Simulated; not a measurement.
# Sc2NO2: a trial structure relaxed, part 3 of 3

Where does this trial cell of Sc2NO2 go when cell and atoms are let free?

DFT PBE, scalar-relativistic, plane waves, PAW. The steps go on from the part before.

## (5) Full relaxation

The end of the coarse run is made exact in the group found at a tolerance of 0.06 Å and reduced to its primitive cell.

File input.yaml:

```yaml
crystal:
  lattice:
    - [-2.0380794609, 2.0380794609, 3.5981715883]
    - [2.0380794609, -2.0380794609, 3.5981715883]
    - [2.0380794609, 2.0380794609, -3.5981715883]
  atoms:
    - { symbol: Sc, position: [0.75, 0.25, 0.5] }
    - { symbol: Sc, position: [0.25, 0.75, 0.5] }
    - { symbol: "N", position: [0.0, 0.0, 0.0], spin: 0.6 }
    - { symbol: O, position: [0.6813129308, 0.6813129308, 0.0] }
    - { symbol: O, position: [0.3186870692, 0.3186870692, 0.0] }
basis:
  ecutwfc: 420
kpoints:
  mp_grid: { grid: [14, 14, 14] }
hamiltonian:
  xc: pbe
scf:
  occupations: { method: gaussian, width: 0.1 }
output:
  forces: true
  stress: true
  eigenvalues: true
  populations: true
  write_density: true
  write_potential: true
  elf: true
  volumetric_format: npy
magnetization:
  spin_polarized: true
relax:
  adjacent_minimum: "off"
  f_tol: 0.01
  max_steps: 80
  cell: { stress_tol: 0.05 }
```

Run with:

```console
> dft run input.yaml --threads 1 --pin off --max-ram 2560MiB --backend cpu --events-out ev --progress --plain --runs-dir out
```

The log of the run:

```text
Warning: RAYON_NUM_THREADS=1 ignored (pool sized by the plan → 1); use --threads N
Engine: dft, x86_64-unknown-linux-gnu
Pseudopotentials: kind: paw
Pseudopotential: Sc, paw, valence charge 11, recommended cutoff 420 eV (normal), Sc.paw
Pseudopotential: N, paw, valence charge 5, recommended cutoff 420 eV (normal), N.paw
Pseudopotential: O, paw, valence charge 6, recommended cutoff 420 eV (normal), O.paw
Functional definition: PBE
  parameter kappa = 0.804
  parameter beta = 0.06672455060314922
  exchange = pbe_x(kappa = kappa, mu = beta*pi^2/3)
  correlation = pbe_c(beta = beta)
Crystal: 5 atoms, lattice volume = 59.784 Å³
Basis set: ecut = 420 eV, 1177 PW (Γ), exchange–correlation on 64×64×64 points (8 copies of the dense FFT grid, shifted against one another)
Bands: 25, of which v1, the nominal top of the filled ones, is band 20 counted from 1 (19 counted from 0)
Symmetry: 16 space group operations
Space group: I4/mmm (ITA 139), of the structure as read, at distance tolerance 3.9e-5 Å
Magnetic group: BNS 139.531 (UNI 1191), of the structure as read, at distance tolerance 3.9e-5 Å
k-points: 244 of 2744
Non-local potential: Sc, projectors of the file, l = 0: 3, l = 1: 2, l = 2: 3, l = 3: 1
Non-local potential: N, projectors of the file, l = 0: 2, l = 1: 2, l = 2: 1
Non-local potential: O, projectors of the file, l = 0: 2, l = 1: 2, l = 2: 1
PAW form: soft (Blöchl's): semilocal exchange-correlation on the pseudo side does not see the compensation charge
PAW one-centre angular grid: Sc, 590 points (default); XC on 64 Gauss nodes
PAW one-centre angular grid: N, 110 points (default); XC on 64 Gauss nodes
PAW one-centre angular grid: O, 110 points (default); XC on 64 Gauss nodes
Initial density: superposition of atomic densities (chi_scale 0.1, normalization cell, long waves kept (reshape's long-wave potential 0.00 eV rms))
Starting moments: Σ|m| = 0.6 μB on 1 of 5 sites
Initial wavefunctions: pseudopotential atomic-orbital guess
Functional: x = pbe(κ = 0.804, μ = 0.2195149727645171), c = pbe(β = 0.06672455060314922)
SCF iter   1: F=—  HF=-5794.697653 eV  |F-HF|=—  |Δ(HF+E_count)|=         —  Δρ=4.14e-2 (↑3.89e-2 ↓4.14e-2)  dr2=3.74e0  dr2_m=3.52e-2  M=0.392 μB ∫|m|=0.435 μB  β_m=0.30  ethr=3.10e-3  ⟨swp⟩=4.5  Hψ=46847  notcnv=0
Mixer restart at iter 1: flushing history
preconditioner: auto → Kerker (q_TF=auto, 2.541 Å⁻¹)  [metal: Δε(μ)=0.000 eV  Ē_g=9.002 eV  σ=0.100 eV  W_gap=0.00  n_scr=14 (ndim 8)  ℏωp=23.0 eV  f_vac=0.000  D(μ)=1.92/eV (n_scr^D=14)]
spin=Collinear: Kerker preconditioning applied to the charge; magnetization (m = ρ↑ − ρ↓) channel mixes plain (no charge-response kernel on spin).
SCF iter   2: F=—  HF=-5794.095381 eV  |F-HF|=—  |Δ(HF+E_count)|=   6.02e-1  Δρ=2.55e-2 (↑1.81e-2 ↓2.55e-2)  dr2=1.04e0  dr2_m=3.42e-2  M=0.548 μB ∫|m|=0.561 μB  β_m=0.41  ethr=3.10e-3  ⟨swp⟩=2.1  Hψ=18607  notcnv=0  defer=396
SCF iter   3: F=—  HF=-5794.350204 eV  |F-HF|=—  |Δ(HF+E_count)|=   2.55e-1  Δρ=1.46e-2 (↑1.12e-2 ↓1.46e-2)  dr2=3.51e-1  dr2_m=2.88e-2  M=0.664 μB ∫|m|=0.680 μB  β_m=0.69  ethr=2.66e-3  ⟨swp⟩=2.0  Hψ=14805  notcnv=0  defer=395
SCF iter   4: F=—  HF=-5794.718981 eV  |F-HF|=—  |Δ(HF+E_count)|=   3.69e-1  Δρ=1.15e-2 (↑1.15e-2 ↓6.07e-3)  dr2=1.23e-1  dr2_m=1.72e-2  M=0.841 μB ∫|m|=0.870 μB  β_m=0.73  ethr=9.00e-4  ⟨swp⟩=2.2  Hψ=22328  notcnv=0  defer=428
SCF iter   5: F=—  HF=-5794.707958 eV  |F-HF|=—  |Δ(HF+E_count)|=         —  Δρ=2.85e-3 (↑2.85e-3 ↓2.59e-3)  dr2=1.13e-2  dr2_m=1.40e-3  M=0.853 μB ∫|m|=0.901 μB  β_m=0.73  ethr=3.14e-4  ⟨swp⟩=2.1  Hψ=19570  notcnv=0  defer=419
Mixer restart at iter 5: flushing history
SCF iter   6: F=—  HF=-5794.713058 eV  |F-HF|=—  |Δ(HF+E_count)|=   5.10e-3  Δρ=1.30e-3 (↑1.01e-3 ↓1.30e-3)  dr2=4.08e-3  dr2_m=9.74e-5  M=0.845 μB ∫|m|=0.899 μB  β_m=0.86  ethr=2.91e-5  ⟨swp⟩=2.0  Hψ=15099  notcnv=0  defer=419
SCF iter   7: F=—  HF=-5794.714606 eV  |F-HF|=—  |Δ(HF+E_count)|=   1.55e-3  Δρ=6.01e-4 (↑5.83e-4 ↓6.01e-4)  dr2=1.05e-3  dr2_m=5.44e-6  M=0.840 μB ∫|m|=0.896 μB  β_m=0.92  ethr=1.05e-5  ⟨swp⟩=2.0  Hψ=16585  notcnv=0  defer=418
SCF iter   8: F=—  HF=-5794.714802 eV  |F-HF|=—  |Δ(HF+E_count)|=   1.97e-4  Δρ=2.63e-4 (↑2.63e-4 ↓2.37e-4)  dr2=1.83e-4  dr2_m=1.87e-6  M=0.842 μB ∫|m|=0.898 μB  β_m=0.93  ethr=2.70e-6  ⟨swp⟩=2.0  Hψ=17815  notcnv=0  defer=418
SCF iter   9: F=—  HF=-5794.714816 eV  |F-HF|=—  |Δ(HF+E_count)|=   1.38e-5  Δρ=1.20e-4 (↑1.20e-4 ↓6.43e-5)  dr2=1.14e-5  dr2_m=1.12e-6  M=0.843 μB ∫|m|=0.899 μB  β_m=0.96  ethr=4.68e-7  ⟨swp⟩=2.0  Hψ=16624  notcnv=0  defer=418
SCF iter  10: F=—  HF=-5794.714807 eV  |F-HF|=—  |Δ(HF+E_count)|=   9.03e-6  Δρ=2.16e-5 (↑1.77e-5 ↓2.16e-5)  dr2=7.07e-7  dr2_m=1.74e-8  M=0.843 μB ∫|m|=0.899 μB  β_m=0.98  ethr=2.93e-8  ⟨swp⟩=2.0  Hψ=17817  notcnv=0  defer=417
SCF iter  11: F=—  HF=-5794.714808 eV  |F-HF|=—  |Δ(HF+E_count)|=   5.77e-7  Δρ=9.70e-6 (↑9.70e-6 ↓4.84e-6)  dr2=1.05e-7  dr2_m=8.79e-9  M=0.843 μB ∫|m|=0.899 μB  β_m=0.99  ethr=1.81e-9  ⟨swp⟩=2.0  Hψ=16893  notcnv=0  defer=417
SCF iter  12: F=—  HF=-5794.714808 eV  |F-HF|=—  |Δ(HF+E_count)|=   5.04e-8  Δρ=1.95e-6 (↑1.95e-6 ↓1.52e-6)  dr2=4.69e-9  dr2_m=4.19e-10  M=0.843 μB ∫|m|=0.899 μB  β_m=1.00  ethr=2.70e-10  ⟨swp⟩=2.0  Hψ=16575  notcnv=0  defer=417
SCF iter  13: F=-5794.714808 eV  HF=-5794.714808 eV  |F-HF|=4.56e-10  |Δ(HF+E_count)|=   1.11e-9  Δρ=7.38e-7 (↑7.38e-7 ↓4.19e-7)  dr2=9.02e-10  dr2_m=4.85e-11  M=0.843 μB ∫|m|=0.899 μB  ethr=1.20e-11  ⟨swp⟩=8.2  Hψ=68526  notcnv=0
SCF 1 converged in 13 iterations: F = -5794.714808 eV  dr2 = 9.02e-10
relax step   1: F+E_penalty+E_count = -5794.71480791 eV  Δ(F+E_penalty+E_count) = +0.000e0 eV  max|allowed force component| = 4.951e-2 eV/Å  Δτ_max = 0.0000 Å  P = -0.049 GPa  Ω = 59.784 Å³  (13 SCF iters, dr2 threshold 1.00e-7 eV, accepted)
[... 16 lines left out ...]
relax step   2: F+E_penalty+E_count = -5794.71570268 eV  Δ(F+E_penalty+E_count) = -8.948e-4 eV  max|allowed force component| = 2.306e-3 eV/Å  Δτ_max = 0.0034 Å  P = -0.009 GPa  Ω = 59.667 Å³  energy of the carried Pulay correction = +4.150e-4 eV  (6 SCF iters, dr2 threshold 5.00e-7 eV, accepted)
[... 12 lines left out ...]
relax step   3: F+E_penalty+E_count = -5794.71550067 eV  Δ(F+E_penalty+E_count) = +2.020e-4 eV  max|allowed force component| = 1.657e-3 eV/Å  Δτ_max = 0.0011 Å  P = -0.042 GPa  Ω = 59.744 Å³  energy of the carried Pulay correction = +1.422e-4 eV  (6 SCF iters, dr2 threshold 1.57e-7 eV, accepted)
[... 10 lines left out ...]
relax step   4: F+E_penalty+E_count = -5794.71537824 eV  Δ(F+E_penalty+E_count) = +1.224e-4 eV  max|allowed force component| = 1.598e-3 eV/Å  Δτ_max = 0.0000 Å  P = -0.046 GPa  Ω = 59.744 Å³  stress off target by 5.48e-2 GPa  SCF on the basis re-selected at this cell (its energy is not comparable with the rows above)  (5 SCF iters)
[... 11 lines left out ...]
relax step   5: F+E_penalty+E_count = -5794.71547460 eV  Δ(F+E_penalty+E_count) = -9.636e-5 eV  max|allowed force component| = 9.543e-4 eV/Å  Δτ_max = 0.0005 Å  P = -0.014 GPa  Ω = 59.718 Å³  energy of the carried Pulay correction = +9.112e-5 eV  (5 SCF iters, dr2 threshold 7.50e-9 eV, accepted)
[... 9 lines left out ...]
relax step   6: F+E_penalty+E_count = -5794.71539724 eV  Δ(F+E_penalty+E_count) = +7.736e-5 eV  max|allowed force component| = 9.421e-4 eV/Å  Δτ_max = 0.0000 Å  P = -0.015 GPa  Ω = 59.718 Å³  stress off target by 1.73e-2 GPa  SCF on the basis re-selected at this cell (its energy is not comparable with the rows above)  (6 SCF iters)
basis re-selected at this cell: Δ(F+E_penalty+E_count) = +7.736e-5 eV, ΔP = -0.001 GPa vs the last step (what re-selecting the basis moved, of the pressure what is left beyond the Pulay correction that the steps carried, after the strain that the cell walked since its last selection, with what the two solves' SCF thresholds leave and, on support functions, any second-order correction that the steps lacked; it is no measure of the basis error at this ecutwfc). This SCF's stress stands 1.73e-2 GPa from its target on what of the cell is left free (relax.cell.stress_tol is 5.00e-2 GPa) and its largest allowed force component is 9.42e-4 eV/Å (relax.f_tol is 1.00e-2 eV/Å): within both
SCF converged after 6 iterations
Magnetization: 0.8312 μB (19.9156 up, 19.0844 down)
Absolute magnetization: 0.8880 μB (∫|ρ↑−ρ↓|, with the PAW one-centre terms)
Spin contamination: 0.0198 ħ² per cell (⟨S²⟩ above its minimum at these occupations)
Per-site moments (μB) at R_I (Å): [(0.00014309119712093207, 0.8651636081190917), (0.00014309119712085342, 0.8651636081190917), (0.52199413612892, 0.9419509273928208), (0.11427669788193641, 0.8651636081190921), (0.1142766978819365, 0.8651636081190917)]
Free energy (F): -5794.715397 eV
Harris-Foulkes:  -5794.715397 eV  (|F-HF|=1.82e-12)
Internal energy: -5794.708649 eV  (E = F + TS)
E sigma→0 (E₀):  -5794.712023 eV
Entropy (-TS):   -0.006748 eV (-1.350 meV/atom)
Fermi energy:    10.668557 eV
--- Per-component energies (eV) ---
  E_band       = -287.554809
  E_kinetic    = 1002.536298
  E_local      = -2370.493333  (includes V_loc(G=0)·N_el)
  E_nonlocal   = 301.759839
  E_hartree    = 811.530009
  E_xc         = -418.721020
  E_vxc        = -526.197792  (∫ρ·V_xc dr)
  E_paw        = -2351.309719  (= ΣΔE_a)
  E_vpaw       = -318.224802  (= ΣTr[D̂ρ^β])
  E_aug_tail   = 0.005009  (compensation charges beyond the density's cutoff)
  E_ewald      = -2770.015732
  E_smearing   = -0.006748  (= −TS)
  E_closure    = -0.000000  (closes the sum)
  Σ components = -5794.715397   (vs F -5794.715397, Δ=0.00e0)
--- Forces (eV/Å), atoms counted from 1 ---
  atom   1  Sc     0.00000000     0.00000000    -0.00000000
  atom   2  Sc    -0.00000000     0.00000000     0.00000000
  atom   3  N      0.00000000     0.00000000     0.00000000
  atom   4  O      0.00000000     0.00000000     0.00094209
  atom   5  O      0.00000000    -0.00000000    -0.00094209
  max |Σ_I F_I| component: 8.67e-18 eV/Å
--- Stress (GPa, compression-positive) ---
       -0.017262      -0.000000      -0.000000
       -0.000000      -0.017262       0.000000
       -0.000000       0.000000      -0.009779
  P = ⅓ Tr σ = -0.0148 GPa (-0.148 kbar)
--- Band table (eV; the first three rows and the last of 488) ---
  k-point 0 ↑: bands = ["-39.0915", "-38.8994", "-17.9862", "-17.9862", "-17.6927", "-17.5781", "-17.3938", "-17.3938", "-8.8042", "-8.2386", "-2.0728", "5.6537", "5.7078", "6.0649", "6.0649", "6.4572", "6.4572", "8.8358", "8.8358", "10.1004", "11.0227", "12.8358", "14.1895", "14.1895", "14.2986"]
  k-point 1 ↑: bands = ["-39.0867", "-38.9038", "-18.0054", "-17.9528", "-17.6867", "-17.5825", "-17.4465", "-17.3883", "-8.7440", "-8.1939", "-2.0856", "5.5689", "5.6346", "6.0449", "6.1980", "6.3656", "6.4338", "8.6434", "8.7776", "10.3697", "11.0104", "12.7760", "14.1208", "14.1482", "14.2379"]
  k-point 2 ↑: bands = ["-39.0731", "-38.9161", "-18.0574", "-17.8584", "-17.6710", "-17.5949", "-17.5911", "-17.3732", "-8.5773", "-8.0684", "-2.1196", "5.4068", "5.5849", "5.9762", "6.1058", "6.2116", "6.3645", "8.4763", "8.6475", "10.9175", "10.9748", "12.6153", "13.9895", "14.0589", "14.1257"]
  k-point 243 ↓: bands = ["-39.0857", "-38.9047", "-18.0023", "-18.0023", "-17.7809", "-17.5072", "-17.3918", "-17.3918", "-8.3246", "-8.2493", "-1.5129", "6.0195", "6.0195", "6.7312", "6.7592", "6.7592", "6.7927", "9.7400", "9.7400", "10.2538", "11.2708", "12.3068", "13.3169", "13.3169", "14.3176"]
--- Relaxed structure (4 steps of the walk, 4 accepted, 2 SCFs on fresh bases) ---
  F+E_penalty+E_count = -5794.71539724 eV   max|allowed force component| = 9.421e-4 eV/Å   (the final SCF, on the basis selected at the relaxed cell)
  cell:  # Å, volume = 59.7180 Å³
    - [-2.039559827361843, 2.039559827361843, 3.5889934869333326]
    - [2.039559827361843, -2.039559827361843, 3.5889934869333326]
    - [2.039559827361843, 2.039559827361843, -3.5889934869333326]
  atoms:
    - { symbol: Sc, position: [0.75, 0.2500000000000001, 0.49999999999999994] }
    - { symbol: Sc, position: [0.2500000000000001, 0.75, 0.49999999999999994] }
    - { symbol: N, position: [-6.026406167015219e-21, -6.026406167014568e-21, 6.077357233839543e-34] }
    - { symbol: O, position: [0.6818721727896815, 0.6818721727896815, 1.6580676661469854e-34] }
    - { symbol: O, position: [0.3181278272103186, 0.3181278272103186, 1.0433238353403949e-35] }
--- Löwdin populations: 5 sites ---
  site symbol       q [e]    m [muB]
     0     Sc      9.9502    -0.0103
     1     Sc      9.9502    -0.0103
     2      N      5.7633     0.6204
     3      O      6.5992     0.1174
     4      O      6.5992     0.1174
  spilling = 0.003536 (of n_electrons = 39.000000)
```

It took 85 s on 1 thread of AMD EPYC 9R45 (Zen 5), shared host; peak memory 0.87 GiB.

Step by step:

```csv
step,energy from step 1 (eV/cell),largest force component (eV/Å),pressure (GPa),volume (Å³)
1,0.0000,0.0495,-0.05,59.78
2,-0.0009,0.0023,-0.01,59.67
3,-0.0007,0.0017,-0.04,59.74
4,-0.0006,0.0016,-0.05,59.74
5,-0.0007,0.0010,-0.01,59.72
6,-0.0006,0.0009,-0.01,59.72
```

Step 1 is the start. Steps 4, 6 each repeat the geometry before them on a plane-wave basis chosen anew, so the energy can jump there without any move.

Lengths and angles in the start's conventional setting:

|  | before | after | change |
| --- | --- | --- | --- |
| a (Å) | 4.076 | 4.079 | +0.1 % |
| b (Å) | 4.076 | 4.079 | +0.1 % |
| c (Å) | 7.196 | 7.178 | -0.3 % |
| volume (Å³/atom) | 11.96 | 11.94 | -0.1 % |
| shortest distance (Å) | 2.097 | 2.097 | 0.0 % |
| space group (0.01 Å) | I4/mmm | I4/mmm | same |

The run keeps the 16 symmetry operations of the start, so it could not have lowered the symmetry.

Per atom:

```csv
atom,moment in the atom's sphere (μB),Löwdin electrons
Sc1,0.00,9.95
Sc2,0.00,9.95
N3,0.52,5.76
O4,0.11,6.60
O5,0.11,6.60
```

The maps below are laid out on this run's own conventional cell (a, b, c = 4.079, 4.079, 7.178 Å).

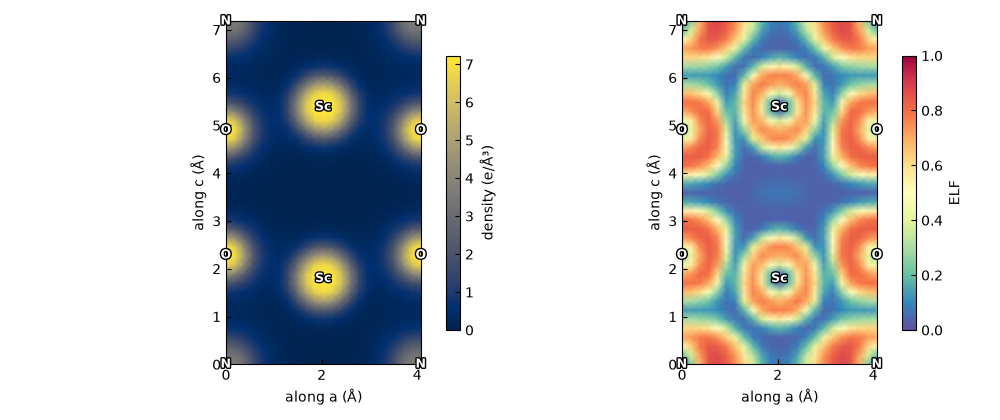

Density (left) and ELF (right) in a lattice plane of the grid's cell (edges 4.08 and 7.18 Å, at 0.000 of the third edge), which holds Sc and N and O. Only atoms in the plane are labelled. Both are smooth fields of the valence electrons: close to the nuclei they are not physical.

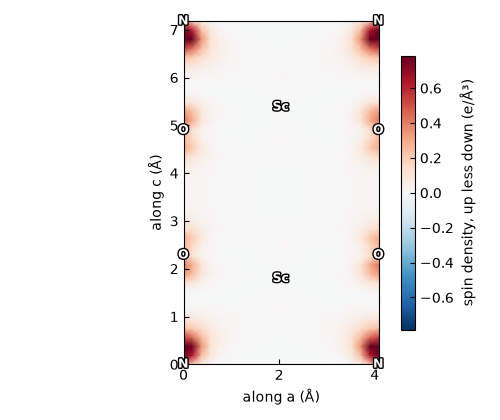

Spin density in a lattice plane of the grid's cell (edges 4.08 and 7.18 Å, at 0.000 of the third edge), which holds Sc and N and O.

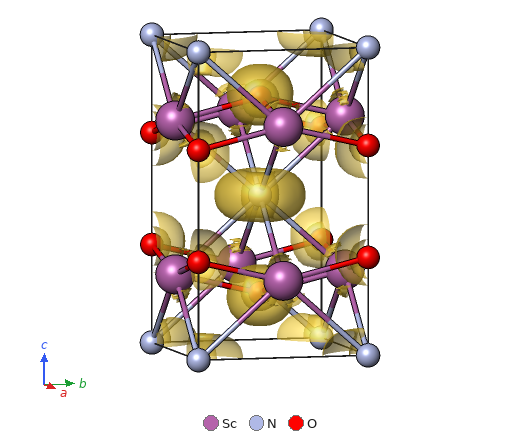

Surface of ELF = 0.77, drawn in one cell.

Maxima of ELF outside the ion cores: 0.88 beside N, off the lines to its neighbours, 0.7 Å from N; 0.83 in the shell around O, 0.6 Å from O.

## (6) Changed: ecutrho_ratio 6, xc lda, hubbard.sites [{species: Sc, l: d, u_eff: 3.0}], hubbard.double_counting fll

File input.yaml:

```yaml
crystal:
  lattice:
    - [-2.0395598274, 2.0395598274, 3.5889934869]
    - [2.0395598274, -2.0395598274, 3.5889934869]
    - [2.0395598274, 2.0395598274, -3.5889934869]
  atoms:
    - { symbol: Sc, position: [0.75, 0.25, 0.5] }
    - { symbol: Sc, position: [0.25, 0.75, 0.5] }
    - { symbol: "N", position: [0.0, 0.0, 0.0], spin: 0.6 }
    - { symbol: O, position: [0.6818721728, 0.6818721728, 0.0] }
    - { symbol: O, position: [0.3181278272, 0.3181278272, 0.0] }
basis:
  ecutwfc: 420
  ecutrho_ratio: 6
kpoints:
  mp_grid: { grid: [14, 14, 14] }
hamiltonian:
  xc: lda
  hubbard: { sites: [{ species: Sc, l: d, u_eff: 3.0 }], double_counting: fll }
scf:
  occupations: { method: gaussian, width: 0.1 }
output:
  forces: true
  eigenvalues: true
  stress: true
magnetization:
  spin_polarized: true
```

Run with:

```console
> dft run input.yaml --threads 1 --pin off --max-ram 2560MiB --backend cpu --events-out ev --progress --plain --runs-dir out
```

The log of the run (excerpt; [...] marks lines left out):

```text
Warning: RAYON_NUM_THREADS=1 ignored (pool sized by the plan → 1); use --threads N
Sc: projections on atomic orbitals take those of the free atom [Ne] 3s2 3p6 3d1 4s2, of charge +0.00 (hamiltonian.pseudopotentials.projection_atoms); the dataset's partial waves leave at most 3.7e-7 of an orbital's norm unspanned inside its sphere
[...]
  atom   3  N      0.00000000     0.00000000     0.00000000
  atom   4  O     -0.00000000     0.00000000     0.17156963
  atom   5  O     -0.00000000    -0.00000000    -0.17156963
[...]
--- Stress (GPa, compression-positive) ---
       -6.811150       0.000000       0.000000
        0.000000      -6.811150       0.000000
       -0.000000      -0.000000      -5.857322
  P = ⅓ Tr σ = -6.4932 GPa (-64.932 kbar)
--- Band table (eV; the first three rows and the last of 488) ---
[... band rows left out ...]
[...]
Occupation matrices written to <dir>
```

It took 27 s on 1 thread of AMD EPYC 9R45 (Zen 5), shared host; peak memory 1.1 GiB.

```csv
run,ending,energy change,pressure (GPa),gap (eV),abs. moment (μB),force (eV/Å),cycles,time
step 5,converged,-,0.0,0.00,0.89,0.00,-,85 s
variant,converged,not comparable,-6.5,0.00,0.88,0.17,19,27 s
```

After a change of functional the difference of the totals has no physical meaning; the pressure goes from 0.0 to -6.5 GPa and the largest force goes from 0.00 to 0.17 eV/Å. The numerical grids and Hubbard U changed too.

## (7) What came out

The summary covers parts 1 to 3. Changes of volume or cell count from the first structure of part 1.

| quantity | value |
| --- | --- |
| symmetry at the end (tolerance 0.05 Å) | space group I4/mmm (No. 139) |
| conventional cell | a = 4.079 Å, b = 4.079 Å, c = 7.178 Å, α = 90.00°, β = 90.00°, γ = 90.00° |
| volume | 11.94 Å³/atom |
| energy over the elements (uncorrected; H, N, O, F and Cl as molecules) | -1.83 eV/atom |
| gap on the mesh | none (metal) |
| total moment | 0.83 μB/cell |

What this shows: The space group I4/mmm (No. 139) is kept, and the volume per atom shrinks by 2.9 % from the first guess. A negative formation energy is needed for stability but isn't enough; other structures and compounds were not set against it here. No finished test with a distortion of lower symmetry is shown, so the end may be a saddle point. An odd count of electrons in a cell without spin polarisation forces a partly filled band, so those cells are metals by count; spin or a larger cell could change that. Other magnetic orders were not searched.
